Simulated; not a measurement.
# Bands of HgTe along high-symmetry lines, by element

Coloradoite (HgTe), cubic, space group F4̄3m (No. 216); a = 6.429 Å. Calculated with the PBE functional and spin–orbit coupling (a plane-wave cutoff of 420 eV and 8 × 8 × 8 k-points). The size of the dots shows how much of each state lies on each element, as shares of the weight projected on atoms.

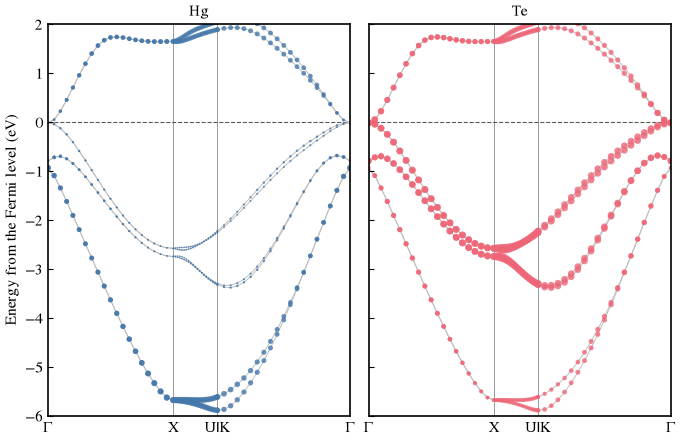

Within 0.3 eV of the Fermi level the states on these lines have 88 % of their weight on Te and 12 % on Hg.

Run time: 14 s on 4 threads of Arm Neoverse V2, shared host (SCF and bands, PBE, spin-orbit, HgTe, 2 atoms, k-mesh 8×8×8, cutoff 420 eV).
